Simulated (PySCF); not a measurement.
## Ba: tune calculation

The run: tune calculation of Ba (1 atom in the cell). Method and program: Kohn-Sham DFT of a periodic cell in Gaussian orbitals, r2SCAN, DZVP-MOLOPT-SR/GTH-PBE, no spin polarisation (PySCF 2.14.0).

The structure derives from an entry of the Crystallography Open Database. It belongs to a series of runs on one base structure; here: threads = 8.

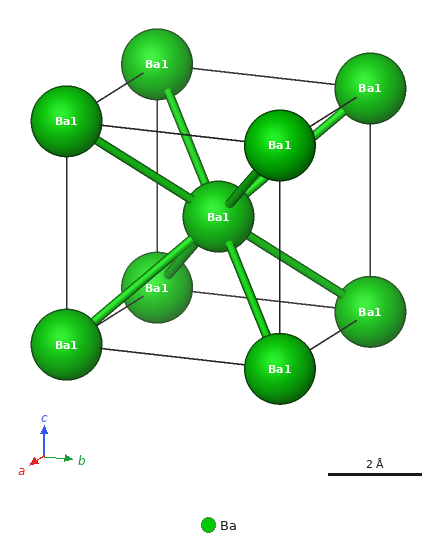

Figure 1. The structure as given in the input (ball-and-stick view of the cell 2 times as large as that of the calculation, set on its symmetry axes, seen slightly off an axis; atoms are numbered from 1 in the order of the input). An atom can appear more than once, as a periodic image. Near neighbours in the periodic cell (some may lie outside the picture): Ba has 8 Ba at 4.34 Å.

Input file
```python
import json
import numpy as np
from pyscf.pbc import gto, scf, dft, df

cell = gto.Cell()
cell.basis = 'DZVP-MOLOPT-SR-GTH-q10'
cell.pseudo = 'GTH-PBE-q10'
cell.fromfile('Ba.xyz')
cell.ke_cutoff = 40  # hartree
cell.exp_to_discard = 0.02
cell.precision = 1e-08
cell.space_group_symmetry = True
cell.symmorphic = False
cell.max_memory = 26880  # MB
cell.verbose = 4
cell.build()

res = {}
kpts = cell.make_kpts([8, 8, 8], space_group_symmetry=True, time_reversal_symmetry=True)
cell.space_group_symmetry = False  # the mesh holds the operations; no search on the supercells of the integral code
mf = dft.KRKS(cell, kpts, xc='r2scan')
mf = mf.multigrid_numint()
mf = mf.smearing(sigma=0.00183747, method='fermi')  # hartree
mf.conv_tol = 1e-07
mf.max_cycle = 60

mf.kernel()
res.update(converged=bool(mf.converged), e_tot=mf.e_tot, nelec=cell.nelectron, nao=cell.nao, mesh=list(map(int, cell.mesh)), a=cell.lattice_vectors().tolist(), coords=cell.atom_coords().tolist(),
           mo_energy=[np.real(x).tolist() for x in mf.mo_energy], mo_occ=[np.real(x).tolist() for x in mf.mo_occ])
res.update(e_free=mf.e_free, e_zero=mf.e_zero)
res.update(kpts=kpts.kpts_scaled_ibz.tolist(), weights=kpts.weights_ibz.tolist())
res['parts'] = {k: float(np.real(v)) for k, v in mf.scf_summary.items() if np.isscalar(v)}
json.dump(res, open('results.json', 'w'))
if not mf.converged:
    raise SystemExit('SCF not converged')

print('levels (eV)')
for i, kp in enumerate(res['kpts'][:40]):
    print('k %7.4f %7.4f %7.4f  ' % tuple(kp), ' '.join('%.3f' % (x * 27.211386) for x in res['mo_energy'][i][:10]))

mf = mf.to_khf()  # unfold to the whole mesh
kpts = mf.kpts
# Mulliken populations
dm, s = np.asarray(mf.make_rdm1()), np.asarray(mf.get_ovlp())
sites = cell.aoslice_by_atom()[:, 2:]
tot = np.einsum('kij,kji->i', dm, s).real / len(kpts)
res['mulliken'] = [cell.atom_charge(i) - tot[a0:a1].sum() for i, (a0, a1) in enumerate(sites)]
print('Mulliken charges', np.round(res['mulliken'], 5))
res['meta_lowdin'] = mf.mulliken_meta()[1].tolist()
res['done'] = True
json.dump(res, open('results.json', 'w'))
```

File Ba.xyz
```
1
Lattice="-2.5065000000 2.5065000000 2.5065000000 2.5065000000 -2.5065000000 2.5065000000 2.5065000000 2.5065000000 -2.5065000000" Properties=species:S:1:pos:R:3 pbc="T T T"
Ba     0.0000000000      0.0000000000      0.0000000000
```

Launch command:
```bash
OMP_NUM_THREADS=8 python -u run.py > log
```

Output
```
Discarded 0 diffused primitive functions, 0 contracted functions
time reversal: False
k-points in IBZ                         weights
  0:  0.000000,  0.000000,  0.000000    1/512
  1:  0.500000,  0.500000, -0.000000    6/512
  2:  0.500000,  0.500000,  0.500000    1/512
  3:  0.625000,  0.375000,  0.000000    12/512
  4:  0.625000,  0.500000,  0.500000    12/512
  5:  0.625000,  0.625000,  0.375000    6/512
  6:  0.750000,  0.250000,  0.000000    12/512
  7:  0.750000,  0.500000,  0.375000    24/512
  8:  0.750000,  0.500000,  0.500000    12/512
  9:  0.750000,  0.625000,  0.375000    24/512
 10:  0.750000,  0.625000,  0.625000    24/512
 11:  0.750000,  0.750000,  0.250000    6/512
 12:  0.750000,  0.750000,  0.500000    24/512
 13:  0.750000,  0.750000,  0.750000    2/512
 14:  0.875000,  0.125000,  0.000000    12/512
 15:  0.875000,  0.375000,  0.375000    8/512
 16:  0.875000,  0.500000,  0.375000    48/512
 17:  0.875000,  0.500000,  0.500000    12/512
 18:  0.875000,  0.625000,  0.250000    24/512
 19:  0.875000,  0.625000,  0.375000    24/512
 20:  0.875000,  0.625000,  0.500000    48/512
 21:  0.875000,  0.750000,  0.250000    24/512
 22:  0.875000,  0.750000,  0.375000    48/512
 23:  0.875000,  0.750000,  0.750000    24/512
 24:  0.875000,  0.875000,  0.125000    6/512
 25:  0.875000,  0.875000,  0.250000    24/512
 26:  0.875000,  0.875000,  0.625000    12/512
 27:  0.875000,  0.875000,  0.750000    24/512
 28:  0.875000,  0.875000,  0.875000    8/512

******** <class 'pyscf.pbc.scf.smearing.SmearingKsymAdaptedKRKS'> ********
method = SmearingKsymAdaptedKRKS
initial guess = minao
damping factor = 0
level_shift factor = 0
DIIS = <class 'pyscf.scf.diis.CDIIS'>
diis_start_cycle = 1
diis_space = 8
diis_damp = 0
SCF conv_tol = 1e-07
SCF conv_tol_grad = None
SCF max_cycles = 60
direct_scf = True
direct_scf_tol = 1e-13

******** PBC SCF flags ********
N kpts (BZ) = 512
N kpts (IBZ) = 29
Exchange divergence treatment (exxdiv) = ewald
    madelung (= occupied orbital energy shift) = 0.048020132822105904
    Total energy shift due to Ewald probe charge = -1/2 * Nelec*madelung = -0.240100664111
DF object = <pyscf.pbc.df.fft.FFTDF object>
XC functionals = r2scan
small_rho_cutoff = 0
Uniform grid, mesh = [25 25 25]
Set gradient conv threshold to 0.000316228
nelec by numeric integration = 10.000000000000005
init E= -25.5856018235733
    sigma = 0.00183747  Optimized mu = 0.234149636595  entropy = 0.146126748072
nelec by numeric integration = 10.000000000000014
    Total E(T) = -25.4610731850333  Free energy = -25.4613416885491  E0 = -25.4612074367912
cycle= 1 E= -25.4610731850333  delta_E= 0.125  |g|= 0.0287  |ddm|=   10
    sigma = 0.00183747  Optimized mu = 0.236772564348  entropy = 0.166032219162
nelec by numeric integration = 10.00000000000001
    Total E(T) = -25.4610941373749  Free energy = -25.4613992165966  E0 = -25.4612466769858
cycle= 2 E= -25.4610941373749  delta_E= -2.1e-05  |g|= 0.00164  |ddm|= 0.316
    sigma = 0.00183747  Optimized mu = 0.236770840579  entropy = 0.167965881492
nelec by numeric integration = 10.00000000000001
    Total E(T) = -25.461091040659  Free energy = -25.4613996729273  E0 = -25.4612453567931
cycle= 3 E= -25.461091040659  delta_E= 3.1e-06  |g|= 6.87e-05  |ddm|= 0.0341
    sigma = 0.00183747  Optimized mu = 0.236765647875  entropy = 0.168071397895
nelec by numeric integration = 10.000000000000014
    Total E(T) = -25.4610908482175  Free energy = -25.461399674369  E0 = -25.4612452612933
cycle= 4 E= -25.4610908482175  delta_E= 1.92e-07  |g|= 6.08e-06  |ddm|= 0.00217
    sigma = 0.00183747  Optimized mu = 0.236765964109  entropy = 0.168074004495
nelec by numeric integration = 10.00000000000001
    Total E(T) = -25.4610908434281  Free energy = -25.4613996743692  E0 = -25.4612452588986
cycle= 5 E= -25.4610908434281  delta_E= 4.79e-09  |g|= 1.62e-06  |ddm|= 0.000105
    sigma = 0.00183747  Optimized mu = 0.236765869653  entropy = 0.168074329637
```

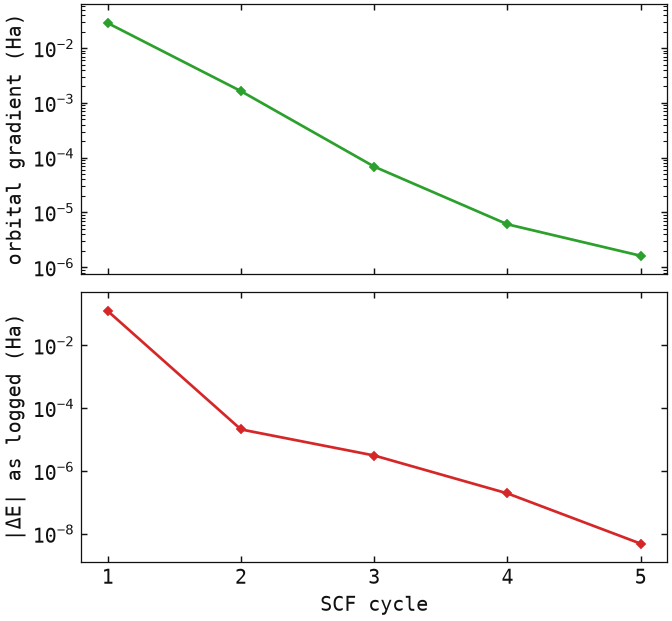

Figure 2. Convergence of the self-consistent field: orbital gradient and size of the energy change against the SCF cycle. The residual falls at every step.

```
nelec by numeric integration = 10.000000000000012
    Total E(T) = -25.4610908428316  Free energy = -25.4613996743701  E0 = -25.4612452586009
Extra cycle  E= -25.4610908428316  delta_E= 5.96e-10  |g|= 4.71e-07  |ddm|= 1.91e-05
converged SCF energy = -25.4610908428316
levels (eV)
k  0.0000  0.0000  0.0000   -23.849 -8.305 -8.305 -8.305 3.226 8.712 8.712 8.712 10.302 10.302
k  0.5000  0.5000 -0.0000   -23.799 -8.807 -8.460 -8.311 5.403 7.379 7.682 10.149 10.522 11.828
k  0.5000  0.5000  0.5000   -23.764 -8.643 -8.643 -8.643 6.326 6.326 11.355 11.356 11.356 11.439
k  0.6250  0.3750  0.0000   -23.806 -8.739 -8.438 -8.310 5.141 7.315 7.823 10.161 10.439 11.048
k  0.6250  0.5000  0.5000   -23.769 -8.667 -8.617 -8.597 6.252 6.394 9.734 9.851 11.495 11.769
k  0.6250  0.6250  0.3750   -23.775 -8.644 -8.591 -8.591 6.064 6.838 9.527 9.527 10.518 10.983
k  0.7500  0.2500  0.0000   -23.824 -8.566 -8.384 -8.308 4.328 7.856 8.176 9.825 10.045 10.328
k  0.7500  0.5000  0.3750   -23.778 -8.685 -8.613 -8.500 6.246 6.568 8.269 10.019 10.771 12.043
k  0.7500  0.5000  0.5000   -23.781 -8.726 -8.553 -8.482 6.266 6.504 8.604 8.968 11.631 11.662
k  0.7500  0.6250  0.3750   -23.788 -8.676 -8.529 -8.487 5.871 7.080 8.650 9.048 10.708 10.871
k  0.7500  0.6250  0.6250   -23.794 -8.714 -8.578 -8.364 6.174 6.872 6.963 10.266 10.601 12.150
k  0.7500  0.7500  0.2500   -23.803 -8.578 -8.470 -8.470 5.220 8.193 8.618 8.618 9.967 10.571
k  0.7500  0.7500  0.5000   -23.799 -8.716 -8.514 -8.358 5.787 6.812 7.347 10.164 10.480 11.856
k  0.7500  0.7500  0.7500   -23.796 -8.558 -8.558 -8.558 6.717 6.717 6.717 10.556 10.556 10.649
k  0.8750  0.1250  0.0000   -23.841 -8.384 -8.328 -8.306 3.536 8.550 8.575 8.988 10.127 10.298
k  0.8750  0.3750  0.3750   -23.786 -8.664 -8.664 -8.399 6.574 6.574 7.067 10.490 10.490 12.351
k  0.8750  0.5000  0.3750   -23.790 -8.731 -8.548 -8.395 6.019 6.778 7.671 9.747 10.761 11.964
k  0.8750  0.5000  0.5000   -23.794 -8.784 -8.488 -8.362 5.693 7.047 7.869 9.584 10.953 11.770
k  0.8750  0.6250  0.2500   -23.802 -8.660 -8.483 -8.393 5.367 7.296 8.081 9.509 10.414 10.827
k  0.8750  0.6250  0.3750   -23.801 -8.720 -8.465 -8.363 5.400 7.181 7.995 9.649 10.676 10.990
k  0.8750  0.6250  0.5000   -23.799 -8.768 -8.478 -8.336 5.556 7.146 7.480 10.100 10.568 11.810
k  0.8750  0.7500  0.2500   -23.818 -8.561 -8.409 -8.365 4.589 7.977 8.307 9.445 9.789 10.587
k  0.8750  0.7500  0.3750   -23.812 -8.665 -8.425 -8.333 4.968 7.332 7.774 10.006 10.457 10.657
k  0.8750  0.7500  0.7500   -23.797 -8.676 -8.545 -8.426 6.365 6.711 6.868 10.482 10.514 11.434
k  0.8750  0.8750  0.1250   -23.835 -8.408 -8.352 -8.352 3.832 8.578 8.578 9.060 9.674 10.485
k  0.8750  0.8750  0.2500   -23.829 -8.508 -8.357 -8.324 4.096 8.111 8.229 9.571 9.936 10.370
k  0.8750  0.8750  0.6250   -23.798 -8.734 -8.509 -8.383 5.934 6.989 7.057 10.308 10.539 12.067
k  0.8750  0.8750  0.7500   -23.803 -8.715 -8.459 -8.378 5.663 6.957 7.103 10.328 10.470 11.774
k  0.8750  0.8750  0.8750   -23.816 -8.636 -8.367 -8.367 4.817 7.474 7.474 10.265 10.265 10.582
Mulliken charges [-0.]
 ** Mulliken pop on meta-lowdin orthogonal AOs **
 ** Mulliken pop  **
pop of  0 Ba 5s           1.99127
pop of  0 Ba 6s           1.49550
pop of  0 Ba 7s           0.02699
pop of  0 Ba 5px          1.99882
pop of  0 Ba 5py          1.99882
pop of  0 Ba 5pz          1.99882
pop of  0 Ba 6px          0.03383
pop of  0 Ba 6py          0.03383
pop of  0 Ba 6pz          0.03383
pop of  0 Ba 5dxy         0.04389
pop of  0 Ba 5dyz         0.04389
pop of  0 Ba 5dz^2        0.12831
pop of  0 Ba 5dxz         0.04389
pop of  0 Ba 5dx2-y2      0.12831
 ** Mulliken atomic charges  **
charge of    0Ba =      0.00000
```

Key numbers

- outcome: converged
- space group (tolerance 0.01 Å): Im-3m (229)
- electrons treated: 10
- free energy: −692.8400 eV
- total energy: −692.8316 eV
- Fermi energy: 6.443 eV
- gap on the k-point mesh: none (metallic)
- hardware: 8 threads of Arm Neoverse N1, 90 GiB of memory available, host not shared
- wall time: 13 min (CPU time 57 min)
- peak memory: 6.9 GiB
